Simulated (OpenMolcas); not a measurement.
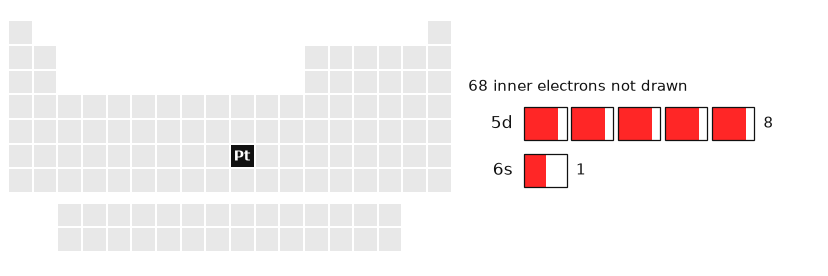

**Figure 1.** Left, the place of platinum in the periodic table; right, the outer shells of the leading configuration of the lowest level: a box for each of the 2l + 1 orbitals, shaded by the share of the shell that is filled, with the electron count at the right.

# Pt⁺: multiconfigurational calculation

Pt⁺. Computed at this level: state-averaged CASSCF, active space 9 electrons in the shells 5d 6s, basis ANO-R3, X2C scalar Hamiltonian, spin-orbit coupling by RASSI with atomic mean-field integrals (OpenMolcas).

## Results in brief

- outcome: converged
- lowest level: 5d⁸ 6s ⁴F₉/₂
- first excited level: 5d⁹ ²D₅/₂, 473 cm⁻¹
- energy of the lowest spin-free term: −18410.07288 hartree
- energy of the lowest spin-orbit level: −18410.09548 hartree
- largest spread among components of a term: 0.0 cm⁻¹
- hardware: 1 thread of Intel Xeon (Sapphire Rapids), 256 GiB of memory available, shared host
- wall time: 62 s

## Notes

Without dynamic correlation the gaps between configurations can be off by an electronvolt or more. Limits: single d shell misplaces d against s configurations; lowest computed level is not the listed ground level; only configurations of the active space are included; spin-free states above about 21,000 cm⁻¹ are left out of the spin-orbit step.

## Input file
```
&GATEWAY
Coord
1

Pt 0.0 0.0 0.0
Basis=ANO-R3
Group=XYZ
NoMove
AngMom=0.0 0.0 0.0
AMFI
&SEWARD
&RASSCF
FileOrb=start.orb
Symmetry=1
Spin=2
nActEl=9 0 0
Inactive=15 19
Ras2=6 0
CIRoot=29 29 1
SDav=70
CIMx=300
Iter=120 100
PrWF=0.3
OrbListing=Nothing
MaxOrb=0
Atom
>>> COPY $Project.JobIph JOB001
&RASSCF
FileOrb=start.orb
Symmetry=1
Spin=4
nActEl=9 0 0
Inactive=15 19
Ras2=6 0
CIRoot=20 20 1
SDav=20
CIMx=300
Iter=120 100
PrWF=0.3
OrbListing=Nothing
MaxOrb=0
Atom
CIOnly
>>> COPY $Project.JobIph JOB002
&RASSI
NrOfJobIphs=2 17 10
1 2 3 4 5 6 7 8 9 10 11 12 13 14 15 16 17
1 2 3 4 5 6 7 8 9 10
IphNames
JOB001
JOB002
EJob
SpinOrbit
DIPRint=1.0
SOCoupling=1000.0
Subsets=2
MEES
Property=10
'ANGMOM' 1 'ANGMOM' 2 'ANGMOM' 3 'MLTPL  1' 1 'MLTPL  1' 2 'MLTPL  1' 3
'AMFI' 1 'AMFI' 2 'AMFI' 3 'MLTPL  2' 6
SOProperty=3
'ANGMOM' 1 'ANGMOM' 2 'ANGMOM' 3
```

The file start.orb holds starting orbitals from an earlier step. A driver script formed the levels outside the program, from RASSI's spin-orbit matrix and the active-space energies, averaged over the components of each term or state.

Launched with:
```bash
OMP_NUM_THREADS=1 MOLCAS_MEM=2252 MOLCAS_PROJECT=a pymolcas a.inp > a.log  # once for each step of the input, in one work folder
```

## Log (extracts)
```
--- SEWARD ---
Basis set label: PT.ANO-R...9S7P6D4F2G2H.

      Electronic valence basis set:
      ------------------
      Associated Effective Charge  78.000000 au
      Associated Actual Charge     78.000000 au
      Nuclear Model: Finite nucleus - Gaussian distribution
        Gaussian exponent, Xi/bohr**(-2):  1.43099E+08

      Shell  nPrim  nBasis  Cartesian Spherical Contaminant
         s      26       9        X
         p      20       7        X
         d      15       6                 X
         f      10       4                 X
         g       4       2                 X
         h       3       2                 X
                  Relativistic X2C integrals
                  Atomic mean-field integrals
--- RASSCF ---
Wave function specifications:
      -----------------------------

      Number of closed shell electrons          68
      Number of electrons in active shells       9
      Max number of holes in RAS1 space          0
      Max nr of electrons in RAS3 space          0
      Number of inactive orbitals               34
      Number of active orbitals                  6
      Number of secondary orbitals              88
      Spin quantum number                      0.5
      State symmetry                             1
Orbital specifications:
      -----------------------

      Symmetry species                           1   2
                                                ag  au
      Frozen orbitals                            0   0
      Inactive orbitals                         15  19
      Active orbitals                            6   0
      RAS1 orbitals                              0   0
      RAS2 orbitals                              6   0
      RAS3 orbitals                              0   0
      Secondary orbitals                        36  52
      Deleted orbitals                           0   0
      Number of basis functions                 57  71
      Number of CSFs                            70
      Number of root(s) required                29
      Iter CI   SX   CI       RASSCF       Energy    max ROT     max BLB   max BLB  Level Ln srch  Step   QN
          iter iter root      energy       change     param      element    value   shift minimum  type update
 Nr of preliminary CI iterations:   1
      Total energies have been shifted. Add               -18000.00 au
        1   1   12    0  -410.00281864    0.00E+00  -2.27E-02   17  26 1 -2.18E-02*  0.00   0.00    SX    NO
        2   1   12    0  -410.00370263   -8.84E-04*  5.99E-03   15  23 1  1.64E-02*  0.00   0.00    SX    NO
        3   1   12    0  -410.00386412   -1.61E-04*  5.17E-03   15  23 1 -1.65E-02*  0.00   0.00    SX    NO
        4   1   12    0  -410.00396283   -9.87E-05*  3.74E-03   15  23 1  1.47E-02*  0.00   0.00    SX    NO
        5   1   12    0  -410.00403929   -7.65E-05*  1.75E-03   15  23 1 -1.34E-02*  0.00   0.53    LS   YES
        6   1   10    0  -410.00436673   -3.27E-04* -1.01E-04    9  23 1  2.44E-04*  0.00   1.01    QN   YES
        7   1    9    0  -410.00436682   -9.43E-08* -5.58E-05   15  22 1  1.49E-04*  0.00   0.86    QN   YES
        8   1    7    0  -410.00436684   -2.11E-08*  8.75E-06   18  21 2  3.86E-05   0.00   1.28    QN   YES
        9   1    6    0  -410.00436685   -2.81E-09   2.13E-06    9  24 1 -5.24E-06   0.00   0.98    QN   YES
      Convergence after  9 iterations
       10   1    6    0  -410.00436685   -5.46E-11   2.13E-06   15  23 1  8.84E-07   0.00   0.98    QN   YES
      Natural orbitals and occupation numbers for root  1
      sym 1:   1.059428   1.937670   1.928540   1.924919   1.997215   0.152228
      Natural orbitals and occupation numbers for root  2
      sym 1:   1.915813   1.957380   1.074573   1.990231   1.917071   0.144931
      Natural orbitals and occupation numbers for root  3
      sym 1:   1.922006   1.995208   1.946211   1.064572   1.922275   0.149728
::    RASSCF root number  1 Total energy: -18410.07287775
::    RASSCF root number  2 Total energy: -18410.07287775
::    RASSCF root number  3 Total energy: -18410.07287775
::    RASSCF root number  4 Total energy: -18410.07287775
::    RASSCF root number  5 Total energy: -18410.07287775
::    RASSCF root number  6 Total energy: -18410.01520504
::    RASSCF root number  7 Total energy: -18410.01520504
::    RASSCF root number  8 Total energy: -18410.01520504
::    RASSCF root number  9 Total energy: -18410.01520504
::    RASSCF root number 10 Total energy: -18410.01520504
::    RASSCF root number 11 Total energy: -18410.01520504
::    RASSCF root number 12 Total energy: -18410.01520504
::    RASSCF root number 13 Total energy: -18409.99066492
::    RASSCF root number 14 Total energy: -18409.99066492
::    RASSCF root number 15 Total energy: -18409.99066492
::    RASSCF root number 16 Total energy: -18409.99066492
::    RASSCF root number 17 Total energy: -18409.99066492
::    RASSCF root number 18 Total energy: -18409.97651058
::    RASSCF root number 19 Total energy: -18409.97651058
::    RASSCF root number 20 Total energy: -18409.97651058
::    RASSCF root number 21 Total energy: -18409.97477313
::    RASSCF root number 22 Total energy: -18409.97477313
::    RASSCF root number 23 Total energy: -18409.97477313
::    RASSCF root number 24 Total energy: -18409.97477313
::    RASSCF root number 25 Total energy: -18409.97477313
::    RASSCF root number 26 Total energy: -18409.97477313
::    RASSCF root number 27 Total energy: -18409.97477313
::    RASSCF root number 28 Total energy: -18409.97477313
::    RASSCF root number 29 Total energy: -18409.97477313
--- RASSCF ---
Wave function specifications:
      -----------------------------

      Number of closed shell electrons          68
      Number of electrons in active shells       9
      Max number of holes in RAS1 space          0
      Max nr of electrons in RAS3 space          0
      Number of inactive orbitals               34
      Number of active orbitals                  6
      Number of secondary orbitals              88
      Spin quantum number                      1.5
      State symmetry                             1
Orbital specifications:
      -----------------------

      Symmetry species                           1   2
                                                ag  au
      Frozen orbitals                            0   0
      Inactive orbitals                         15  19
      Active orbitals                            6   0
      RAS1 orbitals                              0   0
      RAS2 orbitals                              6   0
      RAS3 orbitals                              0   0
      Secondary orbitals                        36  52
      Deleted orbitals                           0   0
      Number of basis functions                 57  71
      Number of CSFs                            20
      Number of root(s) required                20
      Iter CI   SX   CI       RASSCF       Energy    max ROT     max BLB   max BLB  Level Ln srch  Step   QN
          iter iter root      energy       change     param      element    value   shift minimum  type update
 Nr of preliminary CI iterations:   1
        1   1    0    0-18409.97412790    0.00E+00   0.00E+00   21  22 1  5.73E-02*  0.00   0.00    SX    NO
      Natural orbitals and occupation numbers for root  1
      sym 1:   2.000000   1.225445   1.774555   1.225445   1.774555   1.000000
      Natural orbitals and occupation numbers for root  2
      sym 1:   1.958987   2.000000   1.041013   1.958987   1.041013   1.000000
      Natural orbitals and occupation numbers for root  3
      sym 1:   1.026073   1.973927   1.973927   1.026073   2.000000   1.000000
::    RASSCF root number  1 Total energy: -18410.06537072
::    RASSCF root number  2 Total energy: -18410.06537072
::    RASSCF root number  3 Total energy: -18410.06537072
::    RASSCF root number  4 Total energy: -18410.06537072
::    RASSCF root number  5 Total energy: -18410.06537072
::    RASSCF root number  6 Total energy: -18410.06537072
::    RASSCF root number  7 Total energy: -18410.06537072
::    RASSCF root number  8 Total energy: -18410.00799878
::    RASSCF root number  9 Total energy: -18410.00799878
::    RASSCF root number 10 Total energy: -18410.00799878
::    RASSCF root number 11 Total energy: -18409.91730825
::    RASSCF root number 12 Total energy: -18409.91730825
::    RASSCF root number 13 Total energy: -18409.91730825
::    RASSCF root number 14 Total energy: -18409.91730825
::    RASSCF root number 15 Total energy: -18409.91730825
::    RASSCF root number 16 Total energy: -18409.91730825
::    RASSCF root number 17 Total energy: -18409.91730825
::    RASSCF root number 18 Total energy: -18409.85993631
::    RASSCF root number 19 Total energy: -18409.85993631
::    RASSCF root number 20 Total energy: -18409.85993631
--- RASSI ---
SPIN-FREE ENERGIES:
  (Shifted by EMIN (a.u.) =     -18410.0728777480)

 SF State       Relative EMIN(au)   Rel lowest level(eV)    D:o, cm**(-1)      L_eff

     1             0.0000000000        0.0000000000              0.0000         2.0
     2             0.0000000000        0.0000000000              0.0000         2.0
     3             0.0000000000        0.0000000000              0.0000         2.0
     4             0.0000000000        0.0000000000              0.0000         2.0
     5             0.0000000000        0.0000000000              0.0000         2.0
    18             0.0075070250        0.2042765575           1647.6015         3.0
    19             0.0075070250        0.2042765575           1647.6015         3.0
    20             0.0075070250        0.2042765575           1647.6015         3.0
    21             0.0075070250        0.2042765575           1647.6015         3.0
    22             0.0075070250        0.2042765575           1647.6015         3.0
    23             0.0075070250        0.2042765575           1647.6015         3.0
    24             0.0075070250        0.2042765575           1647.6015         3.0
     6             0.0576727032        1.5693542034          12657.6953         3.0
     7             0.0576727032        1.5693542034          12657.6953         3.0
     8             0.0576727032        1.5693542034          12657.6953         3.0
     9             0.0576727032        1.5693542034          12657.6953         3.0
    10             0.0576727032        1.5693542034          12657.6953         3.0
    11             0.0576727032        1.5693542034          12657.6953         3.0
    12             0.0576727032        1.5693542034          12657.6953         3.0
    25             0.0648789686        1.7654466727          14239.2877         1.0
    26             0.0648789686        1.7654466727          14239.2877         1.0
    27             0.0648789686        1.7654466727          14239.2877         1.0
    13             0.0822128255        2.2371249485          18043.6296         2.0
    14             0.0822128255        2.2371249485          18043.6296         2.0
    15             0.0822128255        2.2371249485          18043.6296         2.0
    16             0.0822128255        2.2371249485          18043.6296         2.0
    17             0.0822128255        2.2371249485          18043.6296         2.0
     Dipole printing threshold changed to   1.00000000E+00
Eigenvalues of complex Hamiltonian:
   -----------------------------------
  (Shifted by EMIN (a.u.) =     -18410.0728777480)

 SO State       Relative EMIN(au)   Rel lowest level(eV)    D:o, cm**(-1)     J-value

     1            -0.0226067609        0.0000000000              0.0000         3.5
     2            -0.0226067609        0.0000000000              0.0000         3.2
     3            -0.0226067609        0.0000000000              0.0000         2.4
     4            -0.0226067609        0.0000000000              0.0000         2.3
     5            -0.0226067609        0.0000000000              0.0000         4.1
     6            -0.0226067609        0.0000000000              0.0000         3.9
     7            -0.0226067609        0.0000000000              0.0000         4.1
     8            -0.0226067609        0.0000000000              0.0000         3.9
     9            -0.0226067609        0.0000000000              0.0000         3.9
    10            -0.0226067609        0.0000000000              0.0000         4.1
    11            -0.0204497070        0.0586964285            473.4186         2.3
    12            -0.0204497070        0.0586964285            473.4186         2.4
    13            -0.0204497070        0.0586964285            473.4186         1.8
    14            -0.0204497070        0.0586964285            473.4186         1.9
    15            -0.0204497070        0.0586964285            473.4186         1.8
    16            -0.0204497070        0.0586964285            473.4186         1.5
    17            -0.0002675377        0.6078812316           4902.8928         2.8
    18            -0.0002675377        0.6078812316           4902.8928         2.8
    19            -0.0002675377        0.6078812316           4902.8928         2.1
    20            -0.0002675377        0.6078812316           4902.8928         2.9
    21            -0.0002675377        0.6078812316           4902.8928         2.7
    22            -0.0002675377        0.6078812316           4902.8928         3.0
    23            -0.0002675377        0.6078812316           4902.8928         2.9
    24            -0.0002675377        0.6078812316           4902.8928         3.0
    25             0.0134149394        0.9802004004           7905.8494         0.9
    26             0.0134149394        0.9802004004           7905.8494         0.9
    27             0.0134149394        0.9802004005           7905.8494         1.4
    28             0.0134149394        0.9802004005           7905.8494         1.4
    29             0.0219129773        1.2114437932           9770.9531         2.3
    30             0.0219129773        1.2114437931           9770.9531         2.0
    31             0.0219129773        1.2114437932           9770.9531         1.6
    32             0.0219129773        1.2114437932           9770.9531         1.9
    33             0.0219129773        1.2114437932           9770.9531         2.0
    34             0.0219129773        1.2114437932           9770.9531         1.9
    35             0.0386998575        1.6682380735          13455.2475         2.0
    36             0.0386998575        1.6682380735          13455.2475         2.2
    37             0.0386998575        1.6682380735          13455.2475         1.6
    38             0.0386998575        1.6682380735          13455.2475         1.8
    39             0.0386998575        1.6682380735          13455.2475         1.9
    40             0.0386998575        1.6682380735          13455.2475         2.2
    41             0.0442158399        1.8183356010          14665.8657         1.0
Weights of the five most important spin-orbit-free states for each spin-orbit state.

 SO State  Total energy (au)           Spin-free states, spin, and weights
 -------------------------------------------------------------------------------------------------------
    1        -0.022607      23 1.5  0.4095   22 1.5  0.2793   20 1.5  0.0976   21 1.5  0.0672   18 1.5  0.0669
    2        -0.022607      22 1.5  0.3179   23 1.5  0.3042   24 1.5  0.1316   21 1.5  0.1033   18 1.5  0.0665
    3        -0.022607      19 1.5  0.2913   21 1.5  0.2164   24 1.5  0.1812   18 1.5  0.1188   20 1.5  0.1027
    4        -0.022607      19 1.5  0.2777   21 1.5  0.2097   24 1.5  0.1914   20 1.5  0.1176   18 1.5  0.1161
    5        -0.022607      23 1.5  0.2499   24 1.5  0.2138   21 1.5  0.1514   19 1.5  0.1324   20 1.5  0.1177
    6        -0.022607      22 1.5  0.1868   23 1.5  0.1679   19 1.5  0.1582   20 1.5  0.1398   21 1.5  0.1369
    7        -0.022607      18 1.5  0.2484   20 1.5  0.2450   24 1.5  0.1500   23 1.5  0.1148   22 1.5  0.0877
    8        -0.022607      18 1.5  0.2376   19 1.5  0.2031   22 1.5  0.1691   21 1.5  0.1617   20 1.5  0.1513
    9        -0.022607      21 1.5  0.2112   18 1.5  0.2065   19 1.5  0.1710   22 1.5  0.1593   20 1.5  0.1265
   10        -0.022607      20 1.5  0.2778   24 1.5  0.2228   18 1.5  0.2054   21 1.5  0.0990   22 1.5  0.0742
   11        -0.020450       5 0.5  0.5720    3 0.5  0.2254    2 0.5  0.1091    4 0.5  0.0306    1 0.5  0.0217
   12        -0.020450       5 0.5  0.5700    3 0.5  0.2374    2 0.5  0.1024    4 0.5  0.0262    1 0.5  0.0230
```

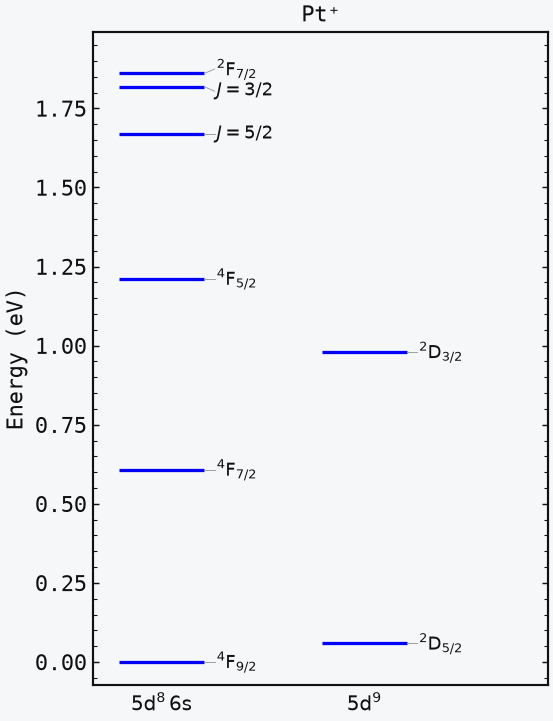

**Figure 2.** Level diagram of Pt II (Pt⁺). The lowest level is 5d⁸ 6s ⁴F₉/₂. The first excited level, 5d⁹ ²D₅/₂, lies at 0.0587 eV. All levels drawn have even parity, so no electric dipole line joins them. The leading LS term holds 74 % of a level on average, 100 % of the ground level. The ground level has g = 1.334. Spin-orbit coupling puts the ground level 0.615 eV below the lowest spin-free term.

```
Configuration                  Level   E (eV)  LS purity (%)
       5d⁸ 6s                  ⁴F₉/₂        0            100
          5d⁹                  ²D₅/₂  0.05870             96
       5d⁸ 6s                  ⁴F₇/₂   0.6079             83
          5d⁹                  ²D₃/₂   0.9802             60
       5d⁸ 6s                  ⁴F₅/₂    1.211             74
       5d⁸ 6s  J = 5/2 (even, mixed)    1.668             50
       5d⁸ 6s  J = 3/2 (even, mixed)    1.818             49
       5d⁸ 6s                  ²F₇/₂    1.861             83
```
